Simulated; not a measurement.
## Bi_Al (0) in a 72-atom cell of AlN (P6_3mc)

How does the lattice of AlN (P6_3mc) respond to Bi_Al at charge 0, and which states lie at the filling edge? The model is a cell of 72 host atoms with 1 Al taken out and 1 Bi put in.

Method: plane-wave PAW DFT, r2SCAN; relaxation and single points of a defect supercell.

### 1. The starting structure

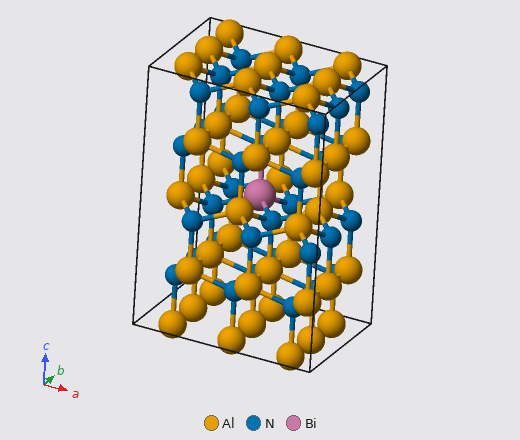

Start, viewed slightly off an axis; aluminium orange, nitrogen blue, bismuth pink. Some periodic images of atoms are drawn too.

The cell holds 72 atoms: 35 Al, 36 N and 1 Bi. Cell: a = 9.320 Å, b = 9.320 Å, c = 9.956 Å, α = 90.0°, β = 90.0°, γ = 120.0°. It derives from AlN (space group P6_3mc). Nearest the centre at fractional (0.444, 0.556, 0.500): Bi34 at 0.00 Å, N11 at 1.89 Å, N43 at 1.89 Å, N35 at 1.89 Å, N40 at 1.90 Å, Al9 at 3.07 Å, Al13 at 3.07 Å, Al41 at 3.07 Å.

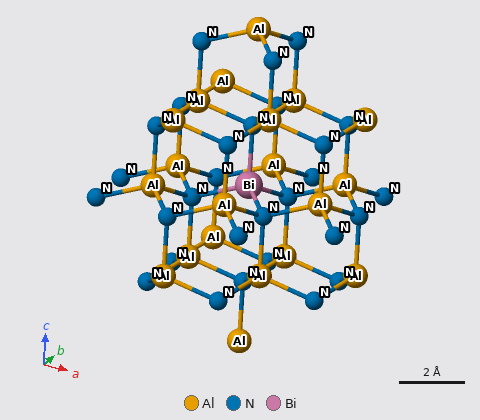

The atoms within 5 Å of the centre.

Structure file:

```xyz
72
Lattice="9.3196 0.0000 0.0000 -4.6598 8.0710 0.0000 0.0000 0.0000 9.9565" Properties=species:S:1:pos:R:3 pbc="T T T"
Al    1.5533    0.8968    2.4852
Al    0.0000    1.7936    4.9743
N     1.5533    0.8968    4.3848
N     0.0000    1.7936    1.8957
Al    1.5533    0.8968    7.4634
Al    0.0000    1.7936    9.9525
N     1.5533    0.8968    9.3631
N     0.0000    1.7936    6.8739
Al    0.0000    3.5871    2.4852
Al   -1.5533    4.4839    4.9743
N     0.0000    3.5871    4.3848
N    -1.5533    4.4839    1.8957
Al    0.0000    3.5871    7.4634
Al   -1.5533    4.4839    9.9525
N     0.0000    3.5871    9.3631
N    -1.5533    4.4839    6.8739
Al   -1.5533    6.2774    2.4852
Al   -3.1065    7.1742    4.9743
N    -1.5533    6.2774    4.3848
N    -3.1065    7.1742    1.8957
Al   -1.5533    6.2774    7.4634
Al   -3.1065    7.1742    9.9525
N    -1.5533    6.2774    9.3631
N    -3.1065    7.1742    6.8739
Al    4.6598    0.8968    2.4852
Al    3.1065    1.7936    4.9743
N     4.6598    0.8968    4.3848
N     3.1065    1.7936    1.8957
Al    4.6598    0.8968    7.4634
Al    3.1065    1.7936    9.9525
N     4.6598    0.8968    9.3631
N     3.1065    1.7936    6.8739
Al    3.1065    3.5871    2.4852
Bi    1.5533    4.4839    4.9743
N     3.1065    3.5871    4.3848
N     1.5533    4.4839    1.8957
Al    3.1065    3.5871    7.4634
Al    1.5533    4.4839    9.9525
N     3.1065    3.5871    9.3631
N     1.5533    4.4839    6.8739
Al    1.5533    6.2774    2.4852
Al    0.0000    7.1742    4.9743
N     1.5533    6.2774    4.3848
N     0.0000    7.1742    1.8957
Al    1.5533    6.2774    7.4634
Al    0.0000    7.1742    9.9525
N     1.5533    6.2774    9.3631
N     0.0000    7.1742    6.8739
Al    7.7663    0.8968    2.4852
Al    6.2130    1.7936    4.9743
N     7.7663    0.8968    4.3848
N     6.2130    1.7936    1.8957
Al    7.7663    0.8968    7.4634
Al    6.2130    1.7936    9.9525
N     7.7663    0.8968    9.3631
N     6.2130    1.7936    6.8739
Al    6.2130    3.5871    2.4852
Al    4.6598    4.4839    4.9743
N     6.2130    3.5871    4.3848
N     4.6598    4.4839    1.8957
Al    6.2130    3.5871    7.4634
Al    4.6598    4.4839    9.9525
N     6.2130    3.5871    9.3631
N     4.6598    4.4839    6.8739
Al    4.6598    6.2774    2.4852
Al    3.1065    7.1742    4.9743
N     4.6598    6.2774    4.3848
N     3.1065    7.1742    1.8957
Al    4.6598    6.2774    7.4634
Al    3.1065    7.1742    9.9525
N     4.6598    6.2774    9.3631
N     3.1065    7.1742    6.8739
```

Known beforehand: the electronic dielectric constant, (4.49, 4.49, 4.72), and the static one, (8.15, 8.15, 9.65), computed on the host (DFPT, PBEsol, on the r2SCAN cell), and a cell off the functional's own equilibrium shifts the ionic part.

The cell's shortest repeat is 9.3 Å.

### 2. Relaxation, r2SCAN

Random displacements of about 0.05 Å break the site symmetry at the start, so that the relaxation can reach a distorted minimum if there is one. Forces are taken at one point at (¼, ¼, ¼).

Input file q0.relax/input.yaml:

```yaml
crystal:
  lattice:
    - [3.10652185, 3.0e-08, 0.0]
    - [-1.55326095, 2.69032682, 0.0]
    - [0.0, 0.0, 4.97823886]
  atoms:
    - { symbol: Al, position: [0.66666667, 0.33333333, 0.49920333] }
    - { symbol: Al, position: [0.33333333, 0.66666667, 0.99920333] }
    - { symbol: "N", position: [0.66666667, 0.33333333, 0.88079667] }
    - { symbol: "N", position: [0.33333333, 0.66666667, 0.38079667] }
  supercell: [3, 3, 2]
  defects: [{ substitution: { at: 33, symbol: Bi } }]
basis:
  ecutwfc: 500
  xc_grid: 2
hamiltonian:
  xc: r2scan
  pseudopotentials: { kind: paw, paw: { folder: soft_1 } }
kpoints:
  mp_grid: { grid: [1, 1, 1], shift: [0.25, 0.25, 0.25] }
scf:
  occupations: { method: fixed }
  max_iter: 100
output:
  forces: true
  charged_corrections: { epsilon: [4.49, 4.49, 4.72], static_epsilon: [8.15, 8.15, 9.65] }
relax:
  f_tol: 0.02
  max_steps: 80
  random_displacement: { amplitude: 0.05, seed: 1999 }
checkpoint:
  write: "../q0.relax.run"
  compress: false
  write_wavefunctions: true
  write_every: 100000
```

Started as:

```
$ dft run input.yaml --threads 4 --pin off --max-ram 7536MiB --backend cpu --events-out ev --progress --plain --runs-dir out
```

Numbers of over 12 decimals in the logs are rounded to 6 here.

Output:

```text
[... repeated set-up lines and file paths are left out, and long positions are rounded to six places ...]
Engine: dft, aarch64-unknown-linux-gnu
Pseudopotentials: kind: paw
Pseudopotential: Al, paw, valence charge 3, recommended cutoff 500 eV (meta_gga), soft_1/Al.paw
Pseudopotential: N, paw, valence charge 5, recommended cutoff 500 eV (meta_gga), soft_1/N.paw
Pseudopotential: Bi, paw, valence charge 15, recommended cutoff 500 eV (meta_gga), soft_1/Bi.paw
Functional definition: r2SCAN
  parameter k0 = 0.174
  parameter k1 = 0.065
  parameter a1 = 4.9479
  exchange = r2scan_x(k0 = k0, k1 = k1, a1 = a1)
  correlation = r2scan_c
Crystal: 72 atoms, lattice volume = 748.907 Å³
Basis set: ecut = 500 eV, 18913 PW (Γ), exchange–correlation on 144×144×150 points (8 copies of the dense FFT grid, shifted against one another)
Bands: 222, of which v1, the nominal top of the filled ones, is band 150 counted from 1 (149 counted from 0)
Symmetry: 1 space group operations
k-points: 1
Non-local potential: Al, projectors of the file, l = 0: 2, l = 1: 2, l = 2: 1
Non-local potential: N, projectors of the file, l = 0: 2, l = 1: 2, l = 2: 1
Non-local potential: Bi, projectors of the file, l = 0: 2, l = 1: 2, l = 2: 2, l = 3: 1
PAW form: soft (Blöchl's): semilocal exchange-correlation on the pseudo side does not see the compensation charge
PAW frozen core: Al, regenerated for the run's functional (the file was generated under x = pbe(κ = 0.804, μ = 0.219515), c = pbe(β = 0.066725))
PAW frozen core: N, regenerated for the run's functional (the file was generated under x = pbe(κ = 0.804, μ = 0.219515), c = pbe(β = 0.066725))
PAW frozen core: Bi, regenerated for the run's functional (the file was generated under x = pbe(κ = 0.804, μ = 0.219515), c = pbe(β = 0.066725))
PAW one-centre angular grid: Al, 302 points (default); XC on 160 Gauss nodes
PAW one-centre angular grid: N, 302 points (default); XC on 160 Gauss nodes
PAW one-centre angular grid: Bi, 590 points (default); XC on 160 Gauss nodes
Initial density: superposition of atomic densities (chi_scale 0.1, normalization cell, long waves kept (reshape's long-wave potential 0.17 eV rms))
Initial wavefunctions: pseudopotential atomic-orbital guess
Functional: x = r2scan, c = r2scan; τ floored in thin density (d = 2e-4 eV/Å³)
SCF iter   1: F=—  HF=-45319.697146 eV  |F-HF|=—  |Δ(HF+E_count)|=         —  Δρ=1.36e-1  dr2=1.69e2  dr2_τ=2.01e1  ethr=3.10e-3  ⟨swp⟩=5.0  Hψ=754  notcnv=0  defer=68
preconditioner: auto → Resta (q_TF=auto, 2.342 Å⁻¹)  ε∞=3.3  [insulator: Δε(μ)=1.696 eV  Ē_g=15.277 eV  n_scr=162 (ndim 8)  ℏωp=23.1 eV  f_vac=0.000  ε∞_Penn≈3.3]
SCF iter   2: F=—  HF=-45277.929337 eV  |F-HF|=—  |Δ(HF+E_count)|=    4.18e1  Δρ=4.66e-2  dr2=1.11e1  dr2_τ=3.80e0  ethr=3.10e-3  ⟨swp⟩=4.0  Hψ=499  notcnv=0  defer=67
SCF iter   3: F=—  HF=-45281.745306 eV  |F-HF|=—  |Δ(HF+E_count)|=    3.82e0  Δρ=2.40e-2  dr2=2.79e0  dr2_τ=1.50e-1  ethr=3.10e-3  ⟨swp⟩=3.0  Hψ=268  notcnv=0  defer=68
SCF iter   4: F=—  HF=-45282.059179 eV  |F-HF|=—  |Δ(HF+E_count)|=   3.14e-1  Δρ=2.69e-3  dr2=4.74e-2  dr2_τ=5.62e-3  ethr=9.31e-4  ⟨swp⟩=3.0  Hψ=310  notcnv=0  defer=69
SCF iter   5: F=—  HF=-45282.054975 eV  |F-HF|=—  |Δ(HF+E_count)|=   4.20e-3  Δρ=1.11e-3  dr2=1.04e-2  dr2_τ=1.42e-3  ethr=1.58e-5  ⟨swp⟩=3.0  Hψ=379  notcnv=0  defer=70
SCF iter   6: F=—  HF=-45282.053512 eV  |F-HF|=—  |Δ(HF+E_count)|=   1.46e-3  Δρ=2.52e-4  dr2=5.65e-4  dr2_τ=3.03e-5  ethr=3.45e-6  ⟨swp⟩=3.0  Hψ=305  notcnv=0  defer=70
SCF iter   7: F=—  HF=-45282.053028 eV  |F-HF|=—  |Δ(HF+E_count)|=   4.84e-4  Δρ=7.97e-5  dr2=4.76e-5  dr2_τ=6.68e-6  ethr=1.88e-7  ⟨swp⟩=2.0  Hψ=300  notcnv=0  defer=70
SCF iter   8: F=-45282.053021 eV  HF=-45282.053022 eV  |F-HF|=1.95e-6  |Δ(HF+E_count)|=   5.69e-6  Δρ=2.80e-5  dr2=5.67e-6  dr2_τ=5.25e-7  ethr=3.33e-9  ⟨swp⟩=5.0  Hψ=675  notcnv=0
SCF 1 converged in 8 iterations: F = -45282.053021 eV  dr2 = 5.67e-6
  greatest PAW one-centre occupation: 0.989 electrons in one spin orbital (limit 2), on the Bi atom at site 33 (counted from 0), in its partial waves of l = 2
relax step   1: F+E_penalty+E_count = -45282.05302053 eV  Δ(F+E_penalty+E_count) = +0.000e0 eV  max|allowed force component| = 1.106e1 eV/Å  Δτ_max = 0.0000 Å  (8 SCF iters, dr2 threshold 1.00e-5 eV, accepted)
[... the SCF cycles and remarks between the steps are left out from here to the last step ...]
relax step   2: F+E_penalty+E_count = -45288.73174417 eV  Δ(F+E_penalty+E_count) = -6.679e0 eV  max|allowed force component| = 4.886e0 eV/Å  Δτ_max = 0.1948 Å  (6 SCF iters, dr2 threshold 1.00e-4 eV, accepted)
relax step   3: F+E_penalty+E_count = -45291.21741810 eV  Δ(F+E_penalty+E_count) = -2.486e0 eV  max|allowed force component| = 7.828e-1 eV/Å  Δτ_max = 0.1996 Å  (6 SCF iters, dr2 threshold 1.00e-4 eV, accepted)
relax step   4: F+E_penalty+E_count = -45291.40445868 eV  Δ(F+E_penalty+E_count) = -1.870e-1 eV  max|allowed force component| = 4.585e-1 eV/Å  Δτ_max = 0.2000 Å  (6 SCF iters, dr2 threshold 3.83e-5 eV, accepted)
relax step   5: F+E_penalty+E_count = -45291.43373434 eV  Δ(F+E_penalty+E_count) = -2.928e-2 eV  max|allowed force component| = 5.144e-1 eV/Å  Δτ_max = 0.1283 Å  (6 SCF iters, dr2 threshold 1.31e-5 eV, accepted)
relax step   6: F+E_penalty+E_count = -45291.45865383 eV  Δ(F+E_penalty+E_count) = -2.492e-2 eV  max|allowed force component| = 1.507e-1 eV/Å  Δτ_max = 0.0332 Å  (5 SCF iters, dr2 threshold 9.08e-5 eV, accepted)
relax step   7: F+E_penalty+E_count = -45291.46110427 eV  Δ(F+E_penalty+E_count) = -2.450e-3 eV  max|allowed force component| = 4.829e-2 eV/Å  Δτ_max = 0.0199 Å  (6 SCF iters, dr2 threshold 1.95e-6 eV, accepted)
relax step   8: F+E_penalty+E_count = -45291.46104244 eV  Δ(F+E_penalty+E_count) = +6.183e-5 eV  max|allowed force component| = 4.639e-2 eV/Å  Δτ_max = 0.0144 Å  (6 SCF iters, rejected (line search))
relax step   9: F+E_penalty+E_count = -45291.46110432 eV  Δ(F+E_penalty+E_count) = -4.152e-8 eV  max|allowed force component| = 4.830e-2 eV/Å  Δτ_max = 0.0000 Å  (6 SCF iters, accepted)
relax step  10: F+E_penalty+E_count = -45291.46104702 eV  Δ(F+E_penalty+E_count) = +5.730e-5 eV  max|allowed force component| = 4.631e-2 eV/Å  Δτ_max = 0.0144 Å  (6 SCF iters, rejected (line search))
SCF iter   1: F=—  HF=-45291.462225 eV  |F-HF|=—  |Δ(HF+E_count)|=         —  Δρ=3.25e-4  dr2=9.56e-4  dr2_τ=3.44e-3  ethr=3.15e-6  ⟨swp⟩=5.0  Hψ=430  notcnv=0  defer=70
SCF iter   2: F=—  HF=-45291.462255 eV  |F-HF|=—  |Δ(HF+E_count)|=   3.08e-5  Δρ=1.77e-4  dr2=2.42e-4  dr2_τ=6.00e-6  ethr=3.19e-7  ⟨swp⟩=2.0  Hψ=382  notcnv=0  defer=69
SCF iter   3: F=—  HF=-45291.462209 eV  |F-HF|=—  |Δ(HF+E_count)|=   4.66e-5  Δρ=8.02e-5  dr2=5.61e-5  dr2_τ=7.46e-6  ethr=8.07e-8  ⟨swp⟩=2.0  Hψ=281  notcnv=0  defer=64
SCF iter   4: F=—  HF=-45291.461671 eV  |F-HF|=—  |Δ(HF+E_count)|=   5.38e-4  Δρ=2.23e-5  dr2=2.15e-6  dr2_τ=2.71e-7  ethr=1.87e-8  ⟨swp⟩=2.0  Hψ=308  notcnv=0  defer=64
SCF iter   5: F=—  HF=-45291.461671 eV  |F-HF|=—  |Δ(HF+E_count)|=   7.12e-7  Δρ=8.74e-6  dr2=3.71e-7  dr2_τ=2.89e-8  ethr=7.16e-10  ⟨swp⟩=2.0  Hψ=308  notcnv=0  defer=64
SCF iter   6: F=-45291.461672 eV  HF=-45291.461672 eV  |F-HF|=4.23e-9  |Δ(HF+E_count)|=   1.97e-7  Δρ=1.32e-6  dr2=1.23e-8  dr2_τ=1.04e-9  ethr=3.33e-11  ⟨swp⟩=4.0  Hψ=635  notcnv=0
SCF 11 converged in 6 iterations: F = -45291.461672 eV  dr2 = 1.23e-8
relax step  11: F+E_penalty+E_count = -45291.46167167 eV  Δ(F+E_penalty+E_count) = -5.674e-4 eV  max|allowed force component| = 3.245e-3 eV/Å  Δτ_max = 0.0070 Å  (6 SCF iters, accepted)
NSCF: frozen V_eff on 1 k-points
the band table was solved once a step of the walk had ended and its energy, with any forces and stress, was formed, with the checks that follow a solve (1218 applications of the Hamiltonian). They found nothing against the state; [...]
iter 1 solved again at ethr=4.12e-12 eV; its pass at ethr=3.10e-3 eV (dr2=1.24e-8 eV) is discarded
SCF iter   1: F=—  HF=-45291.461672 eV  |F-HF|=—  |Δ(HF+E_count)|=         —  Δρ=1.32e-6  dr2=1.23e-8  dr2_τ=1.03e-9  ethr=4.12e-12  ⟨swp⟩=2.0  Hψ=620  notcnv=0
SCF iter   2: F=-45291.461672 eV  HF=-45291.461672 eV  |F-HF|=1.18e-9  |Δ(HF+E_count)|=    0.00e0  Δρ=5.69e-7  dr2=1.68e-9  dr2_τ=2.53e-10  ethr=4.10e-12  ⟨swp⟩=3.0  Hψ=526  notcnv=0
SCF 12 converged in 2 iterations: F = -45291.461672 eV  dr2 = 1.68e-9
NSCF: frozen V_eff on 1 k-points
the band table was solved once a step of the walk had ended and its energy, with any forces and stress, was formed, with the checks that follow a solve (788 applications of the Hamiltonian). They found nothing against the state; [...]
SCF converged after 2 iterations
Free energy (F): -45291.461672 eV
Harris-Foulkes:  -45291.461672 eV  (|F-HF|=1.18e-9)
Internal energy: -45291.461672 eV  (E = F + TS)
E sigma→0 (E₀):  -45291.461672 eV
Fermi energy:    9.229751 eV
--- Per-component energies (eV) ---
  E_band       = 374.772123
  E_kinetic    = 5930.811953
  E_local      = -9072.420465  (includes V_loc(G=0)·N_el)
  E_nonlocal   = 1975.747810
  E_hartree    = 3428.655478
  E_xc         = -3581.019449
  E_vxc        = -4365.634194  (∫ρ·V_xc dr)
  E_paw        = -31993.148570  (= ΣΔE_a)
  E_vpaw       = -1185.624680  (= ΣTr[D̂ρ^β])
  E_aug_tail   = 0.000450  (compensation charges beyond the density's cutoff)
  E_vtau       = 234.580307  (kinetic-family band-sum trace: ∫τ·v_τ [+ j·A + Jᵃ·Aᵃ] dr)
  E_ewald      = -11977.796124
  E_core_change = -2.292755  (= ΣΔE_core)
  E_smearing   = -0.000000  (= −TS)
  E_closure    = 0.000000  (closes the sum)
  Σ components = -45291.461672   (vs F -45291.461672, Δ=0.00e0)
--- Forces (eV/Å), atoms counted from 1 ---
  atom   1  Al     0.00115825     0.00000091    -0.00006079
  atom   2  Al     0.00012746     0.00043032     0.00079596
  [... 6 atoms left out ...]
  atom   9  Al     0.00185224     0.00115107     0.00054293
  [... 1 atom left out ...]
  atom  11  N      0.00138554     0.00296645     0.00105291
  [... 1 atom left out ...]
  atom  13  Al    -0.00218230    -0.00045131     0.00184772
  [... 20 atoms left out ...]
  atom  34  Bi    -0.00210746     0.00149790     0.00004507
  atom  35  N      0.00069522    -0.00058561    -0.00349563
  [... 1 atom left out ...]
  atom  37  Al     0.00223036    -0.00116425     0.00061526
  [... 2 atoms left out ...]
  atom  40  N     -0.00174989     0.00111532    -0.00009458
  atom  41  Al    -0.00011796    -0.00268014     0.00066432
  [... 1 atom left out ...]
  atom  43  N     -0.00182806    -0.00207032     0.00129776
  [... 1 atom left out ...]
  atom  45  Al    -0.00041840     0.00208336     0.00213536
  [... 27 atoms left out ...]
  max |Σ_I F_I| component: 1.73e-2 eV/Å
--- Band table (eV) ---
  k-point 0: bands = ["-14.7315", "-14.7268", "-14.6435", "-14.6107", [... 214 left out ...] "18.2650", "18.3857", "18.4685", "18.6119"]
--- Relaxed structure (11 steps of the walk, 9 accepted, 0 SCFs on fresh bases) ---
  F+E_penalty+E_count = -45291.46167167 eV   max|allowed force component| = 3.245e-3 eV/Å
  atoms:
    - { symbol: Al, position: [0.221468, 0.109843, 0.249102] }
    - { symbol: Al, position: [0.106155, 0.218362, 0.497832] }
    [... 6 atoms left out ...]
    - { symbol: Al, position: [0.218577, 0.442343, 0.236309] }
    [... 1 atom left out ...]
    - { symbol: N, position: [0.192530, 0.429476, 0.423551] }
    [... 1 atom left out ...]
    - { symbol: Al, position: [0.214996, 0.440584, 0.763488] }
    [... 20 atoms left out ...]
    - { symbol: Bi, position: [0.443612, 0.555425, 0.509490] }
    - { symbol: N, position: [0.568946, 0.430312, 0.423836] }
    [... 1 atom left out ...]
    - { symbol: Al, position: [0.558475, 0.440740, 0.763357] }
    [... 2 atoms left out ...]
    - { symbol: N, position: [0.444117, 0.555085, 0.755532] }
    - { symbol: Al, position: [0.556858, 0.780604, 0.236326] }
    [... 1 atom left out ...]
    - { symbol: N, position: [0.569678, 0.806508, 0.423595] }
    [... 1 atom left out ...]
    - { symbol: Al, position: [0.558611, 0.784218, 0.763482] }
    [... 27 atoms left out ...]
```

Run time: 1.9 min. Hardware: 4 threads of Arm Neoverse V2, shared host; peak memory 1.7 GiB.

Relaxation path:

| step | energy less that of the first step (eV) | largest force component (eV/Å) |
| --- | --- | --- |
| 1 | 0.0000 | 11.0590 |
| 2 | -6.6787 | 4.8862 |
| 3 | -9.1644 | 0.7828 |
| 4 | -9.3514 | 0.4585 |
| 5 | -9.3807 | 0.5144 |
| 6 | -9.4056 | 0.1507 |
| 7 | -9.4081 | 0.0483 |
| 8 | -9.4080 | 0.0464 |
| 9 | -9.4081 | 0.0483 |
| 10 | -9.4080 | 0.0463 |
| 11 | -9.4087 | 0.0032 |

Relaxation steps 8, 10 were tried and not accepted.

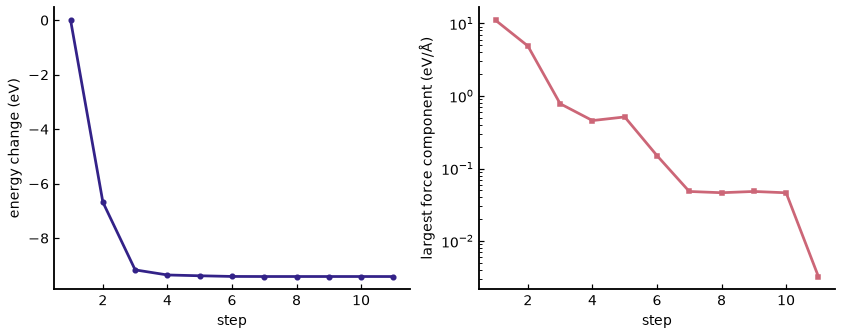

Energy and largest force along the relaxation.

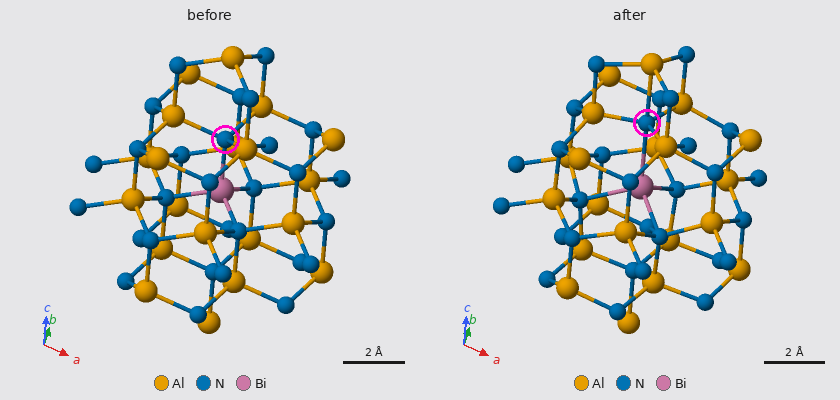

Before and after: the atoms that start within 5 Å of the centre. N40, which moves most, is ringed if it is among them.

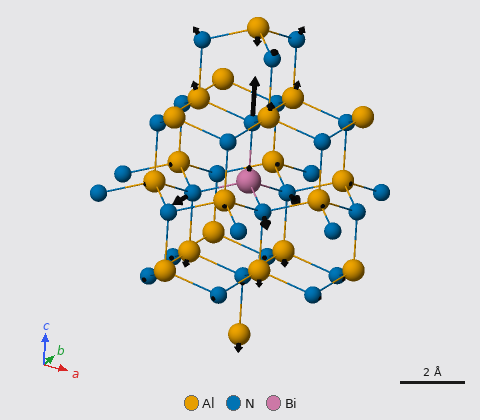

Displacements in the relaxation from the typed sites near the centre, exaggerated, the mean shift taken out; the longest in the cell stands for 0.65 Å.

The atoms that moved most (Å, from the sites as typed, ahead of the random displacement, the mean shift of all atoms taken out):

| atom | dx | dy | dz | length |
| --- | --- | --- | --- | --- |
| N40 | 0.001 | -0.001 | 0.651 | 0.651 |
| N11 | -0.205 | -0.118 | -0.165 | 0.288 |
| N43 | 0.000 | 0.235 | -0.165 | 0.287 |
| N35 | 0.192 | -0.111 | -0.162 | 0.275 |
| Al38 | 0.000 | 0.000 | -0.162 | 0.162 |
| Al13 | -0.048 | -0.028 | 0.141 | 0.151 |
| Al45 | 0.000 | 0.055 | 0.141 | 0.151 |
| Al37 | 0.046 | -0.027 | 0.140 | 0.150 |

The largest force component ends at 0.0032 eV/Å, within the tolerance of 0.02 eV/Å. The energy fell by 9.41 eV, counted from the randomly displaced start.

Neighbours of Bi34 at the end:

| atom | distance (Å) |
| --- | --- |
| N35 | 2.194 |
| N43 | 2.200 |
| N11 | 2.200 |
| N40 | 2.450 |
| Al13 | 3.131 |
| Al45 | 3.131 |
| Al37 | 3.134 |
| Al10 | 3.142 |
| Al42 | 3.143 |
| Al2 | 3.145 |
| Al66 | 3.147 |
| Al26 | 3.148 |
| Al58 | 3.149 |

[end of part 1 of 2]

[Logs are printed without paths, hosts, clocks, repeated set-up lines and the standing remarks that a program may print on its own settings, such as how far it seeks lower states.]

[Hosts, paths, dates, database ids (printed as entryN), source tags and the programs' standing remarks are cut or masked in the printed files.]

[A defect's name tells the site on which it was built; relaxed atoms can leave that site.]

[For some hosts the program warned that the k-mesh of the response run may be too coarse for force constants and the static dielectric constant; such warnings are not shown here.]
